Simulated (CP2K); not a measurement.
# HCN (hydrogen cyanide): r2SCAN/TZV2P-MOLOPT-SCAN-GTH (core potential)

What is the vertical ionisation energy of HCN (hydrogen cyanide) at r2SCAN/TZV2P-MOLOPT-SCAN-GTH (core potential)? 

The calculation is run with CP2K 2026.2.

2 further runs of the same task are left out: 2 that didn't finish.

**What was measured.**

From NIST CCCBDB, for the gas: vertical ionisation energy 13.61 eV; dipole moment 2.98 D.

The results are compared with them further down.

## Step 1: The structure to begin with

HCN: 3 atoms, total charge 0, spin state singlet. SMILES: `C#N`. Geometry: relaxed at PBE0-D4/def2-TZVP.

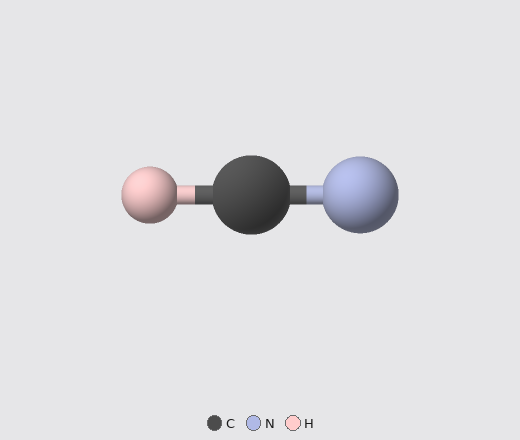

The structure, seen from a chosen angle (carbon dark grey, nitrogen light blue, hydrogen pink).

## Step 2: The energy at r2SCAN/TZV2P-MOLOPT-SCAN-GTH (core potential)

Contents of calc.inp:

```
&GLOBAL
  PROJECT_NAME calc
  RUN_TYPE ENERGY
  PRINT_LEVEL MEDIUM
&END GLOBAL

&FORCE_EVAL
  METHOD Quickstep
  &DFT
    BASIS_SET_FILE_NAME BASIS_MOLOPT_UZH
    POTENTIAL_FILE_NAME POTENTIAL_UZH
    &QS
      METHOD GPW
      EPS_DEFAULT 1.0E-10
    &END QS
    ! plane-wave cutoff in Ry
    &MGRID
      CUTOFF 550
      REL_CUTOFF 50
      NGRIDS 4
    &END MGRID
    &POISSON
      PERIODIC NONE
      POISSON_SOLVER MULTIPOLE
    &END POISSON
    ! self-consistent field
    &SCF
      SCF_GUESS ATOMIC
      EPS_SCF 1.0E-06
      MAX_SCF 50
      &OT
        MINIMIZER DIIS
        PRECONDITIONER FULL_ALL
      &END OT
      &OUTER_SCF
        EPS_SCF 1.0E-06
        MAX_SCF 5
      &END OUTER_SCF
    &END SCF
    ! exchange and correlation
    &XC
      &XC_FUNCTIONAL
        &MGGA_X_R2SCAN
        &END MGGA_X_R2SCAN
        &MGGA_C_R2SCAN
        &END MGGA_C_R2SCAN
      &END XC_FUNCTIONAL
    &END XC
    ! extra output
    &PRINT
      &MOMENTS
        PERIODIC F
        REFERENCE COM
        MAX_MOMENT 1
      &END MOMENTS
      &MO_CUBES
        NLUMO 3
        NHOMO -1
        WRITE_CUBE F
      &END MO_CUBES
      &HIRSHFELD OFF
      &END HIRSHFELD
    &END PRINT
  &END DFT
  ! atoms, cell and kinds
  &SUBSYS
    ! box in angstrom
    &CELL
      ABC 7.5 9.1 7.5
      PERIODIC NONE
    &END CELL
    &COORD
      C     -0.005600    -0.024400    -0.005600
      N      0.252000     1.061000     0.255200
      H     -0.246400    -1.036600    -0.249500
    &END COORD
    &TOPOLOGY
      &CENTER_COORDINATES
      &END CENTER_COORDINATES
    &END TOPOLOGY
    &KIND C
      BASIS_SET TZV2P-MOLOPT-SCAN-GTH-q4
      POTENTIAL GTH-SCAN-q4
    &END KIND
    &KIND N
      BASIS_SET TZV2P-MOLOPT-SCAN-GTH-q5
      POTENTIAL GTH-SCAN-q5
    &END KIND
    &KIND H
      BASIS_SET TZV2P-MOLOPT-SCAN-GTH-q1
      POTENTIAL GTH-SCAN-q1
    &END KIND
  &END SUBSYS
&END FORCE_EVAL
```

Launch:

```bash
$ OMP_NUM_THREADS=1 cp2k.psmp -i calc.inp -o calc.out
```

The program printed:

```text
CP2K| version string:                                       CP2K version 2026.2
 CP2K| Input file name                                                  calc.inp

 GLOBAL| Basis set file name                                    BASIS_MOLOPT_UZH
 GLOBAL| Potential file name                                       POTENTIAL_UZH
 GLOBAL| Coordinate file name                                      __STD_INPUT__
 GLOBAL| Method name                                                        CP2K
 GLOBAL| Project name                                                       calc
 GLOBAL| Run type                                                         ENERGY
 GLOBAL| FFT library                                                       FFTW3
 GLOBAL| Diagonalization library                                       ScaLAPACK
 GLOBAL| Global print level                                               MEDIUM
 GLOBAL| Total number of message passing processes                             1
 GLOBAL| Number of threads for this process                                    1
 GLOBAL| CPU model name                                                  UNKNOWN

 CELL| Volume [angstrom^3]:                                           511.875000
 CELL| Vector a [angstrom]:       7.500     0.000     0.000   |a| =     7.500000
 CELL| Vector b [angstrom]:       0.000     9.100     0.000   |b| =     9.100000
 CELL| Vector c [angstrom]:       0.000     0.000     7.500   |c| =     7.500000
 CELL| Angle (b,c), alpha [degree]:                                    90.000000
 CELL| Angle (a,c), beta  [degree]:                                    90.000000
 CELL| Angle (a,b), gamma [degree]:                                    90.000000
 CELL| Numerically orthorhombic:                                             YES
 CELL| Periodicity                                                          NONE

 GENERATE|  Preliminary Number of Bonds generated:                             0
 GENERATE|  Achieved consistency in connectivity generation.

 PW_GRID| Information for grid number                                          1
 PW_GRID| Cutoff [a.u.]                                                     38.4
 PW_GRID| spherical cutoff:                                                   NO
 PW_GRID|   Bounds   1              0      49                Points:          50
 PW_GRID|   Bounds   2              0      49                Points:          50
 PW_GRID|   Bounds   3              0      49                Points:          50
 PW_GRID| Volume element (a.u.^3)  0.2763E-01     Volume (a.u.^3)      3454.3038
 PW_GRID| Grid span                                                    HALFSPACE

 DFT| Spin restricted Kohn-Sham (RKS) calculation                            RKS
 DFT| Multiplicity                                                             1
 DFT| Number of spin states                                                    1
 DFT| Charge                                                                   0
 DFT| Self-interaction correction (SIC)                                       NO
 DFT| Cutoffs: density                                              1.000000E-10
 DFT|          gradient                                             1.000000E-10
 DFT|          tau                                                  1.000000E-10
 DFT|          cutoff_smoothing_range                               0.000000E+00
 DFT| XC density smoothing                                                  NONE
 DFT| XC derivatives                                                          PW

 FUNCTIONAL| MGGA_X_R2SCAN:
 FUNCTIONAL| {scale=1.000, spin-unpolarized}
 FUNCTIONAL| MGGA_C_R2SCAN:
 FUNCTIONAL| {scale=1.000, spin-unpolarized}

 QS| Method:                                                                 GPW
 QS| Density plane wave grid type                        NON-SPHERICAL FULLSPACE
 QS| Number of grid levels:                                                    4
 QS| Density cutoff [a.u.]:                                                275.0
 QS| Multi grid cutoff [a.u.]: 1) grid level                               275.0
 QS|                           2) grid level                                91.7
 QS|                           3) grid level                                30.6
 QS|                           4) grid level                                10.2
 QS| Grid level progression factor:                                          3.0
 QS| Relative density cutoff [a.u.]:                                        25.0
 QS| Interaction thresholds: eps_pgf_orb:                                1.0E-05
 QS|                         eps_filter_matrix:                          0.0E+00
 QS|                         eps_core_charge:                            1.0E-12
 QS|                         eps_rho_gspace:                             1.0E-10
 QS|                         eps_rho_rspace:                             1.0E-10
 QS|                         eps_gvg_rspace:                             1.0E-05
 QS|                         eps_ppl:                                    1.0E-02
 QS|                         eps_ppnl:                                   1.0E-07

 ATOMIC KIND INFORMATION

  1. Atomic kind: C                                     Number of atoms:       1

     Orbital Basis Set                                  TZV2P-MOLOPT-SCAN-GTH-q4

[... 142 lines left out ...]
  Step     Update method      Time    Convergence         Total energy    Change
[... 1 line left out ...]
  Decoupling Energy:                                              -0.0000129576
[... 1 line left out ...]
  Decoupling Energy:                                               0.0020195847
     2 OT DIIS     0.15E+00    1.5     0.19460093       -15.6148669607 -4.55E-01
  Decoupling Energy:                                               0.0001225241
     3 OT DIIS     0.15E+00    1.5     0.16121720       -15.9606168641 -3.46E-01
  Decoupling Energy:                                               0.0009067848
     4 OT DIIS     0.15E+00    1.5     0.05836381       -16.1310419618 -1.70E-01
  Decoupling Energy:                                               0.0003165986
     5 OT DIIS     0.15E+00    1.5     0.01566632       -16.1602012002 -2.92E-02
  Decoupling Energy:                                               0.0004002232
     6 OT DIIS     0.15E+00    1.6     0.00689418       -16.1636837804 -3.48E-03
  Decoupling Energy:                                               0.0003596872
     7 OT DIIS     0.15E+00    1.6     0.00169745       -16.1646132592 -9.29E-04
  Decoupling Energy:                                               0.0003600599
     8 OT DIIS     0.15E+00    1.6     0.00087161       -16.1646885694 -7.53E-05
  Decoupling Energy:                                               0.0003637628
     9 OT DIIS     0.15E+00    1.6     0.00041922       -16.1646966338 -8.06E-06
  Decoupling Energy:                                               0.0003618330
    10 OT DIIS     0.15E+00    1.6     0.00008884       -16.1646989327 -2.30E-06
  Decoupling Energy:                                               0.0003620667
    11 OT DIIS     0.15E+00    1.6     0.00002377       -16.1646991228 -1.90E-07
  Decoupling Energy:                                               0.0003620164
    12 OT DIIS     0.15E+00    1.6     0.00000566       -16.1646991409 -1.81E-08
  Decoupling Energy:                                               0.0003620442
    13 OT DIIS     0.15E+00    1.6     0.00000382       -16.1646991419 -9.67E-10
  Decoupling Energy:                                               0.0003620023
    14 OT DIIS     0.15E+00    1.6     0.00000296       -16.1646991420 -1.62E-10
  Decoupling Energy:                                               0.0003620223
    15 OT DIIS     0.15E+00    1.6     0.00000050       -16.1646991421 -6.90E-11

  *** SCF run converged in    15 steps ***

  Electronic density on regular grids:        -10.0000000000        0.0000000000
  Core density on regular grids:                9.9999999994       -0.0000000006
  Total charge density on r-space grids:       -0.0000000006
  Total charge density g-space grids:          -0.0000000006

  Overlap energy of the core charge distribution:               0.00000830722510
  Self energy of the core charge distribution:                -39.64370979671752
  Core Hamiltonian energy:                                     11.67169674908132
  Hartree energy:                                              16.28976329885023
  Exchange-correlation energy:                                 -4.48245770052769

  Total energy:                                               -16.16469914208857

  outer SCF iter =    1 RMS gradient =   0.50E-06 energy =        -16.1646991421
  outer SCF loop converged in   1 iterations or   15 steps

 !-----------------------------------------------------------------------------!
                     Mulliken Population Analysis

 #  Atom  Element  Kind  Atomic population                           Net charge
       1     C        1          4.048172                             -0.048172
       2     N        2          5.087741                             -0.087741
       3     H        3          0.864087                              0.135913
 # Total charge                             10.000000                 -0.000000

 !-----------------------------------------------------------------------------!

 ELECTRIC/MAGNETIC MOMENTS
  Reference Point [Bohr]              7.30592328      9.52079980      7.30874442
  Charges
    Electronic=    -10.00000000    Core=    10.00000000    Total=    -0.00000000
  Dipoles are based on the traditional operator.
  Dipole moment [Debye]
    X= -0.6925429E+00 Y= -0.2891134E+01 Z= -0.7012924E+00  Total=      3.0545184

  Eigenvalues of the occupied subspace spin            1
 ---------------------------------------------
      -0.89526854     -0.58084757     -0.35142725     -0.34265893
      -0.34263685
 Fermi Energy [eV] :   -9.323623

  Using OT eigensolver for additional unoccupied orbitals spin            1
  Lowest Eigenvalues of the unoccupied subspace spin            1
 -----------------------------------------------------
 WARNING : did not converge in ot_eigensolver
 number of iterations          299  exceeded maximum
 current gradient / target gradient   6.4713675245099201E-004  /    1.0000000000000001E-005
      -0.02003742     -0.02002830      0.07052974

 HOMO - LUMO gap [eV] :    8.778377

 ENERGY| Total FORCE_EVAL ( QS ) energy [hartree]            -16.164699142088569

 MEMORY| Estimated peak process memory [MiB]                                 739

 -------------------------------------------------------------------------------
 ----                             MULTIGRID INFO                            ----
 -------------------------------------------------------------------------------
 count for grid        1:          23843          cutoff [a.u.]          275.00
 count for grid        2:          18863          cutoff [a.u.]           91.67
 count for grid        3:          13079          cutoff [a.u.]           30.56
 count for grid        4:           2442          cutoff [a.u.]           10.19
 total gridlevel count  :          58227

 -------------------------------------------------------------------------------
 -                                                                             -
 -                                T I M I N G                                  -
 -                                                                             -
 -------------------------------------------------------------------------------
 SUBROUTINE                       CALLS  ASD         SELF TIME        TOTAL TIME
                                MAXIMUM       AVERAGE  MAXIMUM  AVERAGE  MAXIMUM
 CP2K                                 1  1.0    0.095    0.095   25.646   25.646
 qs_energies                          1  2.0    0.000    0.000   25.166   25.166
 scf_env_do_scf                       1  3.0    0.000    0.000   23.373   23.373
 scf_env_do_scf_inner_loop           15  4.0    0.001    0.001   21.998   21.998
 qs_ks_update_qs_env                 16  5.0    0.000    0.000   19.158   19.158
 rebuild_ks_matrix                   15  6.0    0.000    0.000   19.157   19.157
 qs_ks_build_kohn_sham_matrix        15  7.0    0.002    0.002   19.157   19.157
 qs_vxc_create                       15  8.0    0.000    0.000   15.024   15.024
 xc_vxc_pw_create                    15  9.0    0.111    0.111   15.023   15.023
 xc_rho_set_and_dset_create          15 10.0    0.079    0.079   11.308   11.308
 fft_wrap_pw1pw2                    401  9.9    0.007    0.007   11.197   11.197
 fft_wrap_pw1pw2_280                215 11.4    0.077    0.077   10.716   10.716
 xc_functional_eval                  30 11.0    0.000    0.000    9.286    9.286
 libxc_lda_eval                      30 12.0    9.286    9.286    9.286    9.286
 fft3d_s                            402 11.9    6.712    6.712    6.722    6.722
 -------------------------------------------------------------------------------

 -------------------------------------------------------------------------------
```

Run time: 26 s. Hardware: 1 thread of Arm Neoverse V1, shared host; peak memory 0.72 GiB.

(Part 1 of 2 ends here.)
